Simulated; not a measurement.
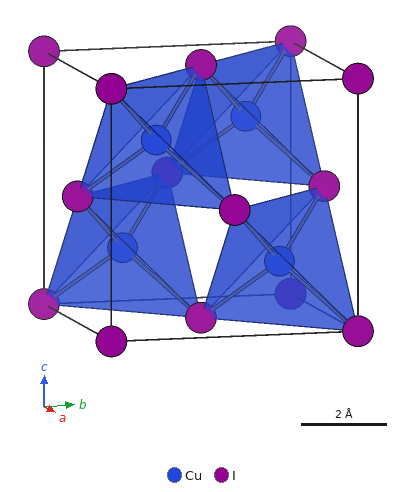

**Figure 1.** The input geometry (polyhedral view of the cell 4 times as large as that of the calculation, set on its symmetry axes, seen slightly off an axis; polyhedra are completed across the faces of the cell). An atom can appear more than once, as a periodic image.

# Single-point calculation of CuI

- system: CuI (2 atoms in the cell)
- method: DFT, PBEsol, plane waves, PAW, spin-orbit coupling

The structure derives from an entry of the Crystallography Open Database.

### The program's output
```
Engine: dft, aarch64-unknown-linux-gnu
Pseudopotentials: kind: paw_fr
Pseudopotential: Cu, paw_fr, valence charge 19, recommended cutoff 420 eV (normal), Cu.paw#standard-fr
Pseudopotential: I, paw_fr, valence charge 17, recommended cutoff 420 eV (normal), I.paw#standard-fr
Functional definition: PBEsol
  exchange = pbesol_x
  correlation = pbesol_c
non-collinear run that drives no moment, with spin-orbit: no starting moment large enough to seed its density (crystal.atoms[].spin), no starting occupations that ask for one, no magnetisation constraint and no magnetic field, so the semilocal B_xc is pinned to zero
Crystal: 2 atoms, lattice volume = 55.719 Å³
Basis set: ecut = 500 eV, 1411 PW (Γ), exchange–correlation on 64×64×64 points (8 copies of the dense FFT grid, shifted against one another)
Bands: 44, of which v1, the nominal top of the filled ones, is band 36 counted from 1 (35 counted from 0)
Symmetry: 24 space group operations + 24 with time reversal
Magnetic group: BNS 216.75 (UNI 1577), of the structure as read, at distance tolerance 3.8e-5 Å
k-points: 29 of 512 (time reversal used)
Projection manifold: j_resolved (fully-relativistic pseudo-atomic orbitals)
Non-local potential: Cu, projectors of the file, l = 0: 3, l = 1: 4, l = 2: 6, l = 3: 2
Non-local potential: I, projectors of the file, l = 0: 2, l = 1: 4, l = 2: 4, l = 3: 4
PAW form: soft (Blöchl's): semilocal exchange-correlation on the pseudo side does not see the compensation charge
PAW frozen core: Cu, regenerated for the run's functional, and the local potential with it (the file was generated under x = pbe(κ = 0.804, μ = 0.2195149727645171), c = pbe(β = 0.06672455060314922))
PAW frozen core: I, regenerated for the run's functional, and the local potential with it (the file was generated under x = pbe(κ = 0.804, μ = 0.2195149727645171), c = pbe(β = 0.06672455060314922))
PAW one-centre angular grid: Cu, 590 points (default); XC on 64 Gauss nodes
PAW one-centre angular grid: I, 590 points (default); XC on 64 Gauss nodes
Initial density: superposition of atomic densities (chi_scale 0.1, normalization cell, long waves kept (reshape's long-wave potential 0.00 eV rms))
Initial wavefunctions: pseudopotential atomic-orbital guess
Functional: x = pbesol(κ = 0.804, μ = 0.12345679012345678), c = pbesol(β = 0.046)
SCF iter   1: F=—  HF=-14025.523532 eV  |F-HF|=—  |Δ(HF+E_count)|=         —  Δρ=7.18e-2  dr2=3.19e0  dr2_m=0.00e0 (ungated)  ethr=3.10e-3  |M|=0.00e0 ∫|m|=0.00e0 μB  |m|>n=0.0e0 m-floor=0.0e0 τ_xc=0.0e0  β_m=0.30  ⟨swp⟩=11.0  Hψ=7329  notcnv=0  defer=5
preconditioner: auto → none  [insulator: Δε(μ)=1.133 eV  Ē_g=9.958 eV  σ=0.050 eV  W_gap=1.00  n_scr=14 (ndim 8)  ℏωp=21.1 eV  f_vac=0.149  D(μ)=0.00/eV (n_scr^D=0)  ε∞_Penn≈5.5]
SCF iter   2: F=—  HF=-14024.696522 eV  |F-HF|=—  |Δ(HF+E_count)|=   8.27e-1  Δρ=3.84e-2  dr2=4.35e-1  dr2_m=0.00e0 (ungated)  ethr=3.10e-3  |M|=0.00e0 ∫|m|=0.00e0 μB  |m|>n=0.0e0 m-floor=0.0e0 τ_xc=0.0e0  β_m=0.28  ⟨swp⟩=3.0  Hψ=3173  notcnv=0  defer=102
SCF iter   3: F=—  HF=-14024.580760 eV  |F-HF|=—  |Δ(HF+E_count)|=   1.16e-1  Δρ=1.09e-2  dr2=9.23e-2  dr2_m=0.00e0 (ungated)  ethr=1.21e-3  |M|=0.00e0 ∫|m|=0.00e0 μB  |m|>n=0.0e0 m-floor=0.0e0 τ_xc=0.0e0  β_m=0.35  ⟨swp⟩=2.2  Hψ=2031  notcnv=0  defer=100
SCF iter   4: F=—  HF=-14024.573083 eV  |F-HF|=—  |Δ(HF+E_count)|=   7.68e-3  Δρ=7.96e-3  dr2=1.77e-2  dr2_m=0.00e0 (ungated)  ethr=2.56e-4  |M|=0.00e0 ∫|m|=0.00e0 μB  |m|>n=0.0e0 m-floor=0.0e0 τ_xc=0.0e0  β_m=0.68  ⟨swp⟩=3.1  Hψ=1960  notcnv=0  defer=100
SCF iter   5: F=—  HF=-14024.586397 eV  |F-HF|=—  |Δ(HF+E_count)|=   1.33e-2  Δρ=1.26e-3  dr2=9.47e-4  dr2_m=0.00e0 (ungated)  ethr=4.91e-5  |M|=0.00e0 ∫|m|=0.00e0 μB  |m|>n=0.0e0 m-floor=0.0e0 τ_xc=0.0e0  β_m=0.63  ⟨swp⟩=2.0  Hψ=2162  notcnv=0  defer=100
SCF iter   6: F=—  HF=-14024.586327 eV  |F-HF|=—  |Δ(HF+E_count)|=   6.98e-5  Δρ=1.31e-3  dr2=8.39e-4  dr2_m=0.00e0 (ungated)  ethr=2.63e-6  |M|=0.00e0 ∫|m|=0.00e0 μB  |m|>n=0.0e0 m-floor=0.0e0 τ_xc=0.0e0  β_m=0.79  ⟨swp⟩=2.0  Hψ=2249  notcnv=0  defer=100
SCF iter   7: F=—  HF=-14024.586159 eV  |F-HF|=—  |Δ(HF+E_count)|=   1.68e-4  Δρ=1.14e-4  dr2=4.15e-6  dr2_m=0.00e0 (ungated)  ethr=2.33e-6  |M|=0.00e0 ∫|m|=0.00e0 μB  |m|>n=0.0e0 m-floor=0.0e0 τ_xc=0.0e0  β_m=0.80  ⟨swp⟩=2.0  Hψ=1482  notcnv=0  defer=100
SCF iter   8: F=—  HF=-14024.586201 eV  |F-HF|=—  |Δ(HF+E_count)|=   4.19e-5  Δρ=5.13e-5  dr2=1.31e-6  dr2_m=0.00e0 (ungated)  ethr=1.15e-8  |M|=0.00e0 ∫|m|=0.00e0 μB  |m|>n=0.0e0 m-floor=0.0e0 τ_xc=0.0e0  β_m=0.73  ⟨swp⟩=2.3  Hψ=1782  notcnv=0  defer=100
SCF iter   9: F=-14024.586201 eV  HF=-14024.586201 eV  |F-HF|=4.00e-9  |Δ(HF+E_count)|=   3.05e-7  Δρ=2.97e-6  dr2=6.39e-9  dr2_m=0.00e0 (ungated)  ethr=2.78e-10  |M|=0.00e0 ∫|m|=0.00e0 μB  |m|>n=0.0e0 m-floor=0.0e0 τ_xc=0.0e0  ⟨swp⟩=3.7  Hψ=4842  notcnv=0
SCF 1 converged in 9 iterations: F = -14024.586201 eV  dr2 = 6.39e-9
  greatest PAW one-centre occupation: 1.000 electrons in one spin orbital (limit 2), on the Cu atom at site 0 (counted from 0), in its partial waves of l = 0
```

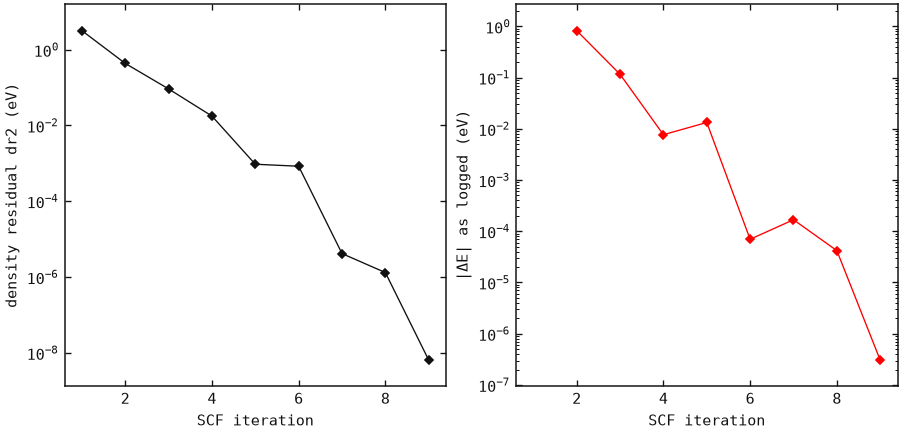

**Figure 2.** Convergence of the self-consistent field: density residual dr2 and size of the energy change against the SCF iteration. The residual falls at every step.

```
SCF converged after 9 iterations
Magnetization: |M| = 0.0000 μB,  M = (+0.0000, +0.0000, +0.0000) μB
Absolute magnetization: 0.0000 μB (∫|m|)
  site 0: m = (+0.0000, +0.0000, +0.0000) μB, |m| = 0.0000 μB  (R = 1.08 Å)
  site 1: m = (+0.0000, +0.0000, +0.0000) μB, |m| = 0.0000 μB  (R = 1.08 Å)
Free energy (F): -14024.586201 eV
Harris-Foulkes:  -14024.586201 eV  (|F-HF|=4.00e-9)
Internal energy: -14024.586201 eV  (E = F + TS)
E sigma→0 (E₀):  -14024.586201 eV
Fermi energy:    8.590660 eV
--- Per-component energies (eV) ---
  E_band       = -871.010455
  E_kinetic    = 489.955280
  E_local      = -7624.101211  (includes V_loc(G=0)·N_el)
  E_nonlocal   = 318.195769
  E_hartree    = 3538.614213
  E_xc         = -213.611055
  E_vxc        = -240.407722  (∫ρ·V_xc dr)
  E_paw        = -6380.130658  (= ΣΔE_a)
  E_vpaw       = -891.877094  (= ΣTr[D̂ρ^β])
  E_aug_tail   = 0.000120  (compensation charges beyond the density's cutoff)
  E_ewald      = -4154.132024
  E_core_change = 0.623365  (= ΣΔE_core)
  E_smearing   = -0.000000  (= −TS)
  E_closure    = 0.000000  (closes the sum)
  Σ components = -14024.586201   (vs F -14024.586201, Δ=0.00e0)
--- Forces (eV/Å), atoms counted from 1 ---
  atom   1  Cu     0.00000000    -0.00000000    -0.00000000
  atom   2  I     -0.00000000     0.00000000     0.00000000
  max |Σ_I F_I| component: 8.67e-18 eV/Å
--- Stress (GPa, compression-positive) ---
       -2.528163      -0.000000      -0.000000
       -0.000000      -2.528163       0.000000
        0.000000       0.000000      -2.528163
  P = ⅓ Tr σ = -2.5282 GPa (-25.282 kbar)
```

This output came from the following input.

### Input
```yaml
crystal:
  lattice:
    - [0.0, 3.0314995827, 3.0314995827]
    - [3.0314995827, 0.0, 3.0314995827]
    - [3.0314995827, 3.0314995827, 0.0]
  atoms:
    - { symbol: Cu, position: [0.75, 0.75, 0.75] }
    - { symbol: I, position: [0.0, 0.0, 0.0] }
basis:
  ecutwfc: 500
  ecutrho_ratio: 4
kpoints:
  mp_grid: { grid: [8, 8, 8] }
hamiltonian:
  xc: pbesol
scf:
  occupations: { method: gaussian, width: 0.05 }
output:
  forces: true
  stress: true
magnetization:
  noncollinear: true
  spin_orbit: true
```

Launched with:
```bash
dft run input.yaml --threads 4 --pin off --max-ram 9216MiB --backend cpu --events-out ev --progress --plain --runs-dir out
```

### Key numbers

```tsv
quantity	value
outcome	converged
space group (tolerance 0.01 Å)	F-43m (216)
electrons treated	36
free energy	−14024.5862 eV
Fermi energy	8.591 eV
net moment of the cell	0.00 μB
integrated absolute moment	0.00 μB
pressure	−2.53 GPa
largest force (length of the vector)	under 0.001 eV/Å
hardware	4 threads of Arm Neoverse V2, 24 GiB of memory available, shared host
wall time	6.1 s (CPU time 23 s)
peak memory	0.69 GiB
```

### Remarks

Settings chosen away from the usual ones: hamiltonian.xc = "pbesol".
